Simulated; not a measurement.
**CH3AlFN: a spread of methods and bases**

Aim: run CH3AlFN under a spread of inputs, and see what each costs and gives.

The runs use an electronic-structure code, Gaussian basis; the settings change from run to run.

**1. The geometry**

The structure was relaxed beforehand with PBE0-D4 in a triple-zeta def2 set.

SMILES `N=[CH][AlH][F]`, 7 atoms, charge 0, spin multiplicity 1.

Atoms are counted from 1 here; the program's logs count them from 0.

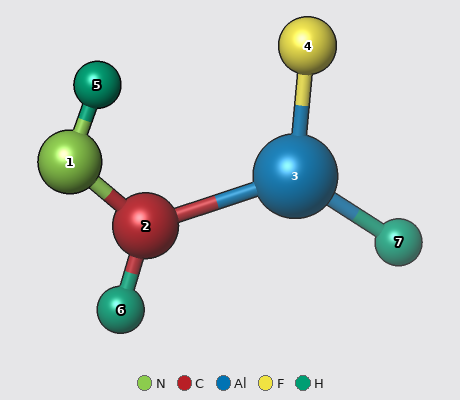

The structure; nitrogen green, carbon red, aluminium blue, fluorine yellow, hydrogen teal; atoms are numbered from 1 in the order of the file.

As a file:

```xyz
7
charge 0, multiplicity 1
N    -0.89214    1.43508    0.28955
C     0.10096    0.70181    0.60879
Al    0.49775   -0.99335   -0.31711
F    -0.59753   -1.30850   -1.51275
H    -1.42469    1.02720   -0.48347
H     0.71112    1.09056    1.43543
H     1.66572   -2.02089   -0.06624
```

**2. revPBE/def2-SVPD**

Options: D3(BJ) dispersion.

in.yaml

```yaml
crystal:
  periodic: [false, false, false]
  atoms:
    - {symbol: N, position_ang: [-0.892136, 1.435077, 0.289552]}
    - {symbol: C, position_ang: [0.100964, 0.701805, 0.608795]}
    - {symbol: Al, position_ang: [0.497753, -0.993348, -0.317112]}
    - {symbol: F, position_ang: [-0.597531, -1.308503, -1.512750]}
    - {symbol: H, position_ang: [-1.424687, 1.027203, -0.483470]}
    - {symbol: H, position_ang: [0.711118, 1.090558, 1.435428]}
    - {symbol: H, position_ang: [1.665718, -2.020891, -0.066244]}
basis:
  gaussian: {orbitals: def2-SVPD}
hamiltonian: {xc: {name: revPBE}, dispersion: d3bj}
output: {forces: true}
```

On the command line:

```
dft run in.yaml --threads 2 --pin off --events-out ev --progress --plain --max-ram 4352MiB
```

The program printed:

```text
Functional definition: revPBE
  name "revPBE"
  cite "Zhang & Yang, Phys. Rev. Lett. 80, 890 (1998) doi:10.1103/PhysRevLett.80.890"
  cite "Perdew, Burke & Ernzerhof, Phys. Rev. Lett. 77, 3865 (1996) doi:10.1103/PhysRevLett.77.3865"
  parameter kappa = 1.245
  parameter beta = 0.06672455060314922
  exchange = pbe_x(kappa = kappa, mu = beta*pi^2/3)
  correlation = pbe_c(beta = beta)
950 factors; their error is unknown
mean field evaluation 1: about -11873.6586 eV, gradient 6.1e1 eV
mean field evaluation 2: about -11807.5219 eV, gradient 1.5e2 eV
mean field evaluation 4: about -11881.4151 eV, gradient 1.3e1 eV
mean field evaluation 8: about -11881.8139 eV, gradient 9.2e-2 eV
mean field evaluation 16: about -11881.7526 eV, gradient 6.5e-5 eV
mean field -11881.75259460 eV, -436.6463541104 hartree, gradient 6.5e-5 eV, S^2 0.000000; 0 other end points of the search recorded, 0 dependent functions left out
the calculation of the forces begins
reference -11881.75265910 eV, -436.6463564808 hartree; 19, 19 occupied and 92, 92 virtual orbitals, 950 factors
Total energy: -11882.02955297 eV, -436.6565321429 hartree
Atom 0 at    -0.892136     1.435077     0.289552 Å, force    -0.774211     0.911718     0.006624 eV/Å
Atom 1 at     0.100964     0.701805     0.608795 Å, force     0.630309    -0.580539     0.115890 eV/Å
Atom 2 at     0.497753    -0.993348    -0.317112 Å, force     0.992788     0.090202     0.937367 eV/Å
Atom 3 at    -0.597531    -1.308503    -1.512750 Å, force    -1.029198    -0.306265    -1.131309 eV/Å
Atom 4 at    -1.424687     1.027203    -0.483470 Å, force    -0.319753    -0.137522    -0.383377 eV/Å
Atom 5 at     0.711118     1.090558     1.435428 Å, force     0.343290     0.176234     0.433175 eV/Å
Atom 6 at     1.665718    -2.020891    -0.066244 Å, force     0.156776    -0.153829     0.021631 eV/Å
Dipole moment:     0.305780    -0.194786     0.121384 e Å
```

Wall time 4.1 s (2 threads of Intel Xeon at 2.50GHz, shared host).

Largest force 1.560 eV/Å, dipole 1.84 D.

**3. r2SCANh/def2-SVP**

Options: density fitting with def2-universal-jkfit, D4 dispersion, relativity set to scalar.

Edit in.yaml of step 2 so:

```diff
@@ -11,4 +11,4 @@
 basis:
-  gaussian: {orbitals: def2-SVPD}
-hamiltonian: {xc: {name: revPBE}, dispersion: d3bj}
+  gaussian: {orbitals: def2-SVP, fitting: {mean_field: def2-universal-jkfit}}
+hamiltonian: {xc: {name: r2SCANh}, dispersion: d4, pseudopotentials: {relativity: scalar}}
 output: {forces: true}
```

Launched as before.

The program printed (excerpt; [...] marks lines left out):

```text
Functional definition: r2SCANh
  name "r2SCANh"
  cite "Bursch, Neugebauer, Ehlert & Grimme, J. Chem. Phys. 156, 134105 (2022) doi:10.1063/5.0086040"
  cite "Furness, Kaplan, Ning, Perdew & Sun, J. Phys. Chem. Lett. 11, 8208 (2020) doi:10.1021/acs.jpclett.0c02405"
  cite "Furness, Kaplan, Ning, Perdew & Sun, J. Phys. Chem. Lett. 11, 9248 (2020) doi:10.1021/acs.jpclett.0c03077"
  parent r2scan
[...]
411 factors; integrals over basis functions are off by at most 3.9e-1 eV
[...]
mean field -11894.58821033 eV, -437.1180542880 hartree, gradient 4.7e-5 eV, S^2 0.000000; 0 other end points of the search recorded, 0 dependent functions left out
[...]
reference -11894.58822022 eV, -437.1180546516 hartree; 19, 19 occupied and 56, 56 virtual orbitals, 411 factors
Total energy: -11894.61537887 eV, -437.1190527135 hartree
Relativity: scalar
Atom 0 at    -0.892136     1.435077     0.289552 Å, force    -0.244934     0.421584     0.102172 eV/Å
Atom 1 at     0.100964     0.701805     0.608795 Å, force     0.102939    -0.351621    -0.174278 eV/Å
Atom 2 at     0.497753    -0.993348    -0.317112 Å, force     0.329120     0.021439     0.304753 eV/Å
Atom 3 at    -0.597531    -1.308503    -1.512750 Å, force    -0.288135    -0.059729    -0.297363 eV/Å
Atom 4 at    -1.424687     1.027203    -0.483470 Å, force    -0.080036    -0.141179    -0.176086 eV/Å
Atom 5 at     0.711118     1.090558     1.435428 Å, force     0.191215     0.105366     0.246704 eV/Å
Atom 6 at     1.665718    -2.020891    -0.066244 Å, force    -0.010170     0.004140    -0.005902 eV/Å
Dipole moment:     0.270227    -0.207030     0.081035 e Å
```

Wall time 3.9 s (2 threads of Intel Xeon at 2.50GHz, shared host).

Largest force 0.498 eV/Å, dipole 1.68 D.

**4. BHLYP/def2-SVPD**

Options: D4 dispersion, relativity set to scalar.

Edit in.yaml of step 3 so:

```diff
@@ -11,4 +11,4 @@
 basis:
-  gaussian: {orbitals: def2-SVP, fitting: {mean_field: def2-universal-jkfit}}
-hamiltonian: {xc: {name: r2SCANh}, dispersion: d4, pseudopotentials: {relativity: scalar}}
+  gaussian: {orbitals: def2-SVPD}
+hamiltonian: {xc: {name: BHLYP}, dispersion: d4, pseudopotentials: {relativity: scalar}}
 output: {forces: true}
```

Launched as before.

The program printed (excerpt; [...] marks lines left out):

```text
Functional definition: BHLYP
  name "BHLYP"
  cite "Becke, J. Chem. Phys. 98, 1372 (1993) doi:10.1063/1.464304"
  cite "Becke, Phys. Rev. A 38, 3098 (1988) doi:10.1103/PhysRevA.38.3098"
  cite "Lee, Yang & Parr, Phys. Rev. B 37, 785 (1988) doi:10.1103/PhysRevB.37.785"
[...]
1068 factors; integrals over basis functions are off by at most 9.2e-4 eV
[...]
mean field -11896.42302659 eV, -437.1854825422 hartree, gradient 1.6e-5 eV, S^2 0.000000; 0 other end points of the search recorded, 0 dependent functions left out
[...]
reference -11896.42321143 eV, -437.1854893347 hartree; 19, 19 occupied and 92, 92 virtual orbitals, 1068 factors
Total energy: -11896.55956721 eV, -437.1905003173 hartree
Relativity: scalar
Atom 0 at    -0.892136     1.435077     0.289552 Å, force     0.140827    -0.439217    -0.206551 eV/Å
Atom 1 at     0.100964     0.701805     0.608795 Å, force    -0.196401     0.188571    -0.030705 eV/Å
Atom 2 at     0.497753    -0.993348    -0.317112 Å, force     0.440150     0.020405     0.401155 eV/Å
Atom 3 at    -0.597531    -1.308503    -1.512750 Å, force    -0.314257    -0.080028    -0.335468 eV/Å
Atom 4 at    -1.424687     1.027203    -0.483470 Å, force     0.110695     0.186290     0.237048 eV/Å
Atom 5 at     0.711118     1.090558     1.435428 Å, force    -0.027060    -0.024726    -0.042271 eV/Å
Atom 6 at     1.665718    -2.020891    -0.066244 Å, force    -0.153954     0.148704    -0.023209 eV/Å
Dipole moment:     0.372172    -0.251125     0.137203 e Å
```

Wall time 6.5 s (2 threads of Intel Xeon at 2.50GHz, shared host).

Largest force 0.596 eV/Å, dipole 2.25 D.

**5. PBE-QIDH/6-31G***

Edit in.yaml of step 4 so:

```diff
@@ -11,4 +11,3 @@
 basis:
-  gaussian: {orbitals: def2-SVPD}
-hamiltonian: {xc: {name: BHLYP}, dispersion: d4, pseudopotentials: {relativity: scalar}}
-output: {forces: true}
+  gaussian: {orbitals: "6-31G*"}
+hamiltonian: {xc: {name: PBE-QIDH}}
```

Launched as before.

The program printed (excerpt; [...] marks lines left out):

```text
Functional definition: PBE-QIDH
  name "PBE-QIDH"
  cite "Brémond, Sancho-García, Pérez-Jiménez & Adamo, J. Chem. Phys. 141, 031101 (2014) doi:10.1063/1.4890314"
  cite "Perdew, Burke & Ernzerhof, Phys. Rev. Lett. 77, 3865 (1996) doi:10.1103/PhysRevLett.77.3865"
[...]
666 factors; integrals over basis functions are off by at most 7.0e-4 eV
[...]
mean field -11871.10845359 eV, -436.2551891432 hartree, gradient 4.5e-6 eV, S^2 0.000000; 0 other end points of the search recorded, 0 dependent functions left out
8 core orbitals not correlated: weight in the atoms' cores, before any rotation towards them, 1.000 or more for the frozen orbitals, at most 0.000 for the correlated occupied ones
reference -11871.10846611 eV, -436.2551896032 hartree; 11, 11 occupied and 51, 51 virtual orbitals, 666 factors
second order -15.76177914 eV of doubles, -0.00000000 eV of singles
Total energy: -11876.36239249 eV, -436.4482678364 hartree
```

Wall time 3.8 s (2 threads of Intel Xeon at 2.50GHz, shared host).

**6. B2PLYP/cc-pVTZ**

Edit in.yaml of step 5 so:

```diff
@@ -11,3 +11,4 @@
 basis:
-  gaussian: {orbitals: "6-31G*"}
-hamiltonian: {xc: {name: PBE-QIDH}}
+  gaussian: {orbitals: cc-pVTZ}
+hamiltonian: {xc: {name: B2PLYP}}
+output: {forces: true}
```

Same command.

The program printed (excerpt; [...] marks lines left out):

```text
Functional definition: B2PLYP
  name "B2PLYP"
  cite "Grimme, J. Chem. Phys. 124, 034108 (2006) doi:10.1063/1.2148954"
  cite "Becke, Phys. Rev. A 38, 3098 (1988) doi:10.1103/PhysRevA.38.3098"
  cite "Lee, Yang & Parr, Phys. Rev. B 37, 785 (1988) doi:10.1103/PhysRevB.37.785"
[...]
986 factors; integrals over basis functions are off by at most 8.8e-4 eV
[...]
mean field -11880.12196199 eV, -436.5864294673 hartree, gradient 3.6e-6 eV, S^2 0.000000; 0 other end points of the search recorded, 0 dependent functions left out
8 core orbitals not correlated: weight in the atoms' cores, before any rotation towards them, 1.000 or more for the frozen orbitals, at most 0.000 for the correlated occupied ones
reference -11880.12211757 eV, -436.5864351848 hartree; 11, 11 occupied and 147, 147 virtual orbitals, 986 factors
second order -22.69801495 eV of doubles, -0.00000000 eV of singles
[...]
Total energy: -11886.25058161 eV, -436.8116520841 hartree
Atom 0 at    -0.892136     1.435077     0.289552 Å, force    -0.488768     0.355479    -0.161160 eV/Å
Atom 1 at     0.100964     0.701805     0.608795 Å, force     0.522144    -0.275101     0.250530 eV/Å
Atom 2 at     0.497753    -0.993348    -0.317112 Å, force     0.345337    -0.022159     0.286155 eV/Å
Atom 3 at    -0.597531    -1.308503    -1.512750 Å, force    -0.271744    -0.094528    -0.309127 eV/Å
Atom 4 at    -1.424687     1.027203    -0.483470 Å, force     0.041402     0.010567     0.044315 eV/Å
Atom 5 at     0.711118     1.090558     1.435428 Å, force    -0.083077    -0.034646    -0.098800 eV/Å
Atom 6 at     1.665718    -2.020891    -0.066244 Å, force    -0.065294     0.060388    -0.011913 eV/Å
Dipole moment:     0.309731    -0.218340     0.107150 e Å
```

Wall time 22 s (2 threads of Intel Xeon at 2.50GHz, shared host); peak memory 0.52 GiB.

Largest force 0.641 eV/Å, dipole 1.89 D.

**7. wPBEh/cc-pVDZ**

This run has a grid of angular degree 23, high accuracy.

Edit in.yaml of step 6 so:

```diff
@@ -11,4 +11,5 @@
 basis:
-  gaussian: {orbitals: cc-pVTZ}
-hamiltonian: {xc: {name: B2PLYP}}
+  gaussian: {orbitals: cc-pVDZ, final_grid: {core_spheres: 8, valence_spheres: 7, degree: 23}}
+hamiltonian: {xc: {name: wPBEh}}
+accuracy: high
 output: {forces: true}
```

The command is unchanged.

The program printed (excerpt; [...] marks lines left out):

```text
Functional definition: wPBEh
  name "wPBEh"
  cite "Heyd, Scuseria & Ernzerhof, J. Chem. Phys. 118, 8207 (2003) doi:10.1063/1.1564060"
  cite "Krukau, Vydrov, Izmaylov & Scuseria, J. Chem. Phys. 125, 224106 (2006) doi:10.1063/1.2404663"
  cite "Heyd & Scuseria, J. Chem. Phys. 120, 7274 (2004) doi:10.1063/1.1668634"
  cite "Ernzerhof & Perdew, J. Chem. Phys. 109, 3313 (1998) doi:10.1063/1.476928"
  cite "Perdew, Burke & Ernzerhof, Phys. Rev. Lett. 77, 3865 (1996) doi:10.1103/PhysRevLett.77.3865"
  parent pbe
[...]
1693 factors; integrals over basis functions are off by at most 3.5e-9 eV
96 factors; integrals over basis functions are off by at most 9.3e-10 eV
[...]
mean field -11882.60491235 eV, -436.6776762099 hartree, gradient 7.6e-8 eV, S^2 0.000000; 0 other end points of the search recorded, 0 dependent functions left out
[...]
reference -11882.60491578 eV, -436.6776763359 hartree; 19, 19 occupied and 56, 56 virtual orbitals, 1693 factors
Total energy: -11882.60491578 eV, -436.6776763359 hartree
Atom 0 at    -0.892136     1.435077     0.289552 Å, force    -0.250979     0.501427     0.156838 eV/Å
Atom 1 at     0.100964     0.701805     0.608795 Å, force     0.113224    -0.240668    -0.081869 eV/Å
Atom 2 at     0.497753    -0.993348    -0.317112 Å, force     0.840805     0.198103     0.885384 eV/Å
Atom 3 at    -0.597531    -1.308503    -1.512750 Å, force    -0.884494    -0.237928    -0.953321 eV/Å
Atom 4 at    -1.424687     1.027203    -0.483470 Å, force    -0.109612    -0.201095    -0.247002 eV/Å
Atom 5 at     0.711118     1.090558     1.435428 Å, force     0.190385     0.093818     0.237294 eV/Å
Atom 6 at     1.665718    -2.020891    -0.066244 Å, force     0.100670    -0.113657     0.002677 eV/Å
Dipole moment:     0.290427    -0.174057     0.123493 e Å
```

It took 7.5 s on 2 threads of Intel Xeon at 2.50GHz, shared host.

Largest force 1.322 eV/Å, dipole 1.73 D.

**8. revPBE/aug-pcseg-2**

Set apart from the defaults: D3(BJ) dispersion, the search for lower states set to light.

Edit in.yaml of step 7 so:

```diff
@@ -11,5 +11,4 @@
 basis:
-  gaussian: {orbitals: cc-pVDZ, final_grid: {core_spheres: 8, valence_spheres: 7, degree: 23}}
-hamiltonian: {xc: {name: wPBEh}}
-accuracy: high
-output: {forces: true}
+  gaussian: {orbitals: aug-pcseg-2}
+hamiltonian: {xc: {name: revPBE}, dispersion: d3bj}
+scf: {lower_state_search: light}
```

Same command.

The program printed:

```text
Functional definition: revPBE
  name "revPBE"
  cite "Zhang & Yang, Phys. Rev. Lett. 80, 890 (1998) doi:10.1103/PhysRevLett.80.890"
  cite "Perdew, Burke & Ernzerhof, Phys. Rev. Lett. 77, 3865 (1996) doi:10.1103/PhysRevLett.77.3865"
  parameter kappa = 1.245
  parameter beta = 0.06672455060314922
  exchange = pbe_x(kappa = kappa, mu = beta*pi^2/3)
  correlation = pbe_c(beta = beta)
1078 factors; their error is unknown
mean field evaluation 1: about -11879.4880 eV, gradient 7.2e1 eV
mean field evaluation 2: about -11803.8877 eV, gradient 1.6e2 eV
mean field evaluation 4: about -11889.3881 eV, gradient 1.9e1 eV
mean field evaluation 8: about -11890.1875 eV, gradient 1.1e-1 eV
mean field evaluation 16: about -11890.1460 eV, gradient 4.0e-4 eV
mean field -11890.14595626 eV, -436.9548044621 hartree, gradient 3.1e-5 eV, S^2 0.000000; 0 other end points of the search recorded, 0 dependent functions left out
reference -11890.14603155 eV, -436.9548072290 hartree; 19, 19 occupied and 238, 238 virtual orbitals, 1078 factors
Total energy: -11890.42292542 eV, -436.9649828910 hartree
```

It took 9.5 s on 2 threads of Intel Xeon at 2.50GHz, shared host; peak memory 0.32 GiB.

**9. B2PLYP/aug-pcseg-2**

Set apart from the defaults: atoms shaken by 0.03 Å, density fitting with cc-pVTZ-jkfit.

in.yaml

```yaml
crystal:
  periodic: [false, false, false]
  atoms:
    - {symbol: N, position_ang: [-0.898803, 1.476886, 0.286619]}
    - {symbol: C, position_ang: [0.108833, 0.705480, 0.576106]}
    - {symbol: Al, position_ang: [0.432550, -0.988256, -0.288673]}
    - {symbol: F, position_ang: [-0.565770, -1.233673, -1.526217]}
    - {symbol: H, position_ang: [-1.437449, 0.989346, -0.466305]}
    - {symbol: H, position_ang: [0.719604, 1.096748, 1.530379]}
    - {symbol: H, position_ang: [1.640105, -1.986389, -0.042082]}
basis:
  gaussian: {orbitals: aug-pcseg-2, fitting: {mean_field: cc-pVTZ-jkfit}}
hamiltonian: {xc: {name: B2PLYP}}
```

Launched as before.

The program printed (excerpt; [...] marks lines left out):

```text
Functional definition: B2PLYP
  name "B2PLYP"
  cite "Grimme, J. Chem. Phys. 124, 034108 (2006) doi:10.1063/1.2148954"
  cite "Becke, Phys. Rev. A 38, 3098 (1988) doi:10.1103/PhysRevA.38.3098"
  cite "Lee, Yang & Parr, Phys. Rev. B 37, 785 (1988) doi:10.1103/PhysRevB.37.785"
[...]
448 factors; integrals over basis functions are off by at most 8.2e-1 eV
[...]
mean field -11880.12125956 eV, -436.5864036533 hartree, gradient 3.4e-6 eV, S^2 0.000000; 0 other end points of the search recorded, 0 dependent functions left out
8 core orbitals not correlated: weight in the atoms' cores, before any rotation towards them, 1.000 or more for the frozen orbitals, at most 0.000 for the correlated occupied ones
reference -11880.12144519 eV, -436.5864104751 hartree; 11, 11 occupied and 238, 238 virtual orbitals, 448 factors
second order -22.65537353 eV of doubles, -0.00000000 eV of singles
Total energy: -11886.23839604 eV, -436.8112042727 hartree
```

Run time: 16 s. Hardware: 2 threads of Intel Xeon at 2.50GHz, shared host; peak memory 0.36 GiB.

**10. B3LYP/def2-mTZVPP**

Options: D3(BJ) dispersion.

in.yaml

```yaml
crystal:
  periodic: [false, false, false]
  atoms:
    - {symbol: N, position_ang: [-0.892136, 1.435077, 0.289552]}
    - {symbol: C, position_ang: [0.100964, 0.701805, 0.608795]}
    - {symbol: Al, position_ang: [0.497753, -0.993348, -0.317112]}
    - {symbol: F, position_ang: [-0.597531, -1.308503, -1.512750]}
    - {symbol: H, position_ang: [-1.424687, 1.027203, -0.483470]}
    - {symbol: H, position_ang: [0.711118, 1.090558, 1.435428]}
    - {symbol: H, position_ang: [1.665718, -2.020891, -0.066244]}
basis:
  gaussian: {orbitals: def2-mTZVPP}
hamiltonian: {xc: {name: B3LYP}, dispersion: d3bj}
output: {forces: true}
```

Launched as before.

The program printed (excerpt; [...] marks lines left out):

```text
Functional definition: B3LYP
  name "B3LYP"
  cite "Stephens, Devlin, Chabalowski & Frisch, J. Phys. Chem. 98, 11623 (1994) doi:10.1021/j100096a001"
  cite "Becke, Phys. Rev. A 38, 3098 (1988) doi:10.1103/PhysRevA.38.3098"
  cite "Lee, Yang & Parr, Phys. Rev. B 37, 785 (1988) doi:10.1103/PhysRevB.37.785"
  cite "Vosko, Wilk & Nusair, Can. J. Phys. 58, 1200 (1980) doi:10.1139/p80-159"
[...]
912 factors; their error is unknown
[...]
mean field -11893.50596336 eV, -437.0782824456 hartree, gradient 4.9e-5 eV, S^2 0.000000; 0 other end points of the search recorded, 0 dependent functions left out
[...]
reference -11893.50619827 eV, -437.0782910785 hartree; 19, 19 occupied and 85, 85 virtual orbitals, 912 factors
Total energy: -11893.70774585 eV, -437.0856978151 hartree
Atom 0 at    -0.892136     1.435077     0.289552 Å, force    -0.197279     0.136998    -0.069903 eV/Å
Atom 1 at     0.100964     0.701805     0.608795 Å, force     0.223344    -0.054534     0.154451 eV/Å
Atom 2 at     0.497753    -0.993348    -0.317112 Å, force     0.350174    -0.060931     0.261260 eV/Å
Atom 3 at    -0.597531    -1.308503    -1.512750 Å, force    -0.263084    -0.076140    -0.287731 eV/Å
Atom 4 at    -1.424687     1.027203    -0.483470 Å, force    -0.048590     0.018270    -0.028746 eV/Å
Atom 5 at     0.711118     1.090558     1.435428 Å, force    -0.004371    -0.015786    -0.015676 eV/Å
Atom 6 at     1.665718    -2.020891    -0.066244 Å, force    -0.060195     0.052121    -0.013655 eV/Å
Dipole moment:     0.336070    -0.234621     0.117987 e Å
```

It took 4.1 s on 2 threads of Intel Xeon at 2.50GHz, shared host.

Largest force 0.441 eV/Å, dipole 2.05 D.

**11. All runs side by side**

```tsv
level	charge	multiplicity	geometry	functions	energy (eV)	time
revPBE/def2-SVPD	0	1	relaxed	111	-11882.030	4.1 s
r2SCANh/def2-SVP	0	1	relaxed	75	-11894.615	3.9 s
BHLYP/def2-SVPD	0	1	relaxed	111	-11896.560	6.5 s
PBE-QIDH/6-31G*	0	1	relaxed	70	-11876.362	3.8 s
B2PLYP/cc-pVTZ	0	1	relaxed	166	-11886.251	22 s
wPBEh/cc-pVDZ	0	1	relaxed	75	-11882.605	7.5 s
revPBE/aug-pcseg-2	0	1	relaxed	257	-11890.423	9.5 s
B2PLYP/aug-pcseg-2	0	1	shaken	257	-11886.238	16 s
B3LYP/def2-mTZVPP	0	1	relaxed	104	-11893.708	4.1 s
```

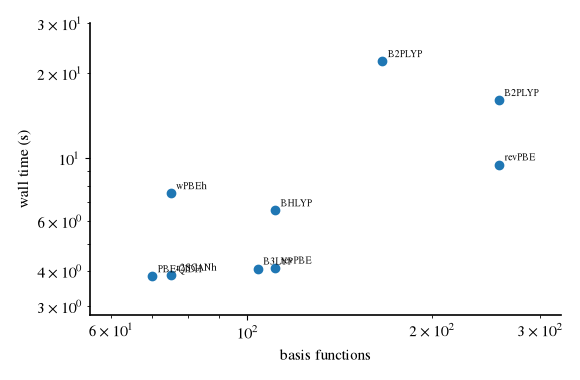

Wall time against the number of basis functions (shared host).

**12. Results**

```
                                         quantity                   value
                                             runs                       9
                                         quickest  PBE-QIDH/6-31G*, 3.8 s
                                          slowest    B2PLYP/cc-pVTZ, 22 s
spread of total energies, same state and geometry                 20.2 eV
                  dipole, same state and geometry          1.68 to 2.25 D
```

Run time spans a factor of 6, from PBE-QIDH/6-31G* to B2PLYP/cc-pVTZ. The jobs differ in tasks and options as well as level. Total energies at one charge and spin differ by 20 eV between levels, so only differences within one level mean anything. Some of these runs are scalar-relativistic and others not, which shifts the totals of all-electron atoms past neon by eV; core potentials, where a basis has them, take the core out of the total altogether. At the PBE0-D4/def2-TZVP geometry and in the same state, runs without warnings or point charges leave forces up to 1.56 eV/Å (revPBE/def2-SVPD). At that geometry and state the dipole changes by 34 % between the lowest and highest value.
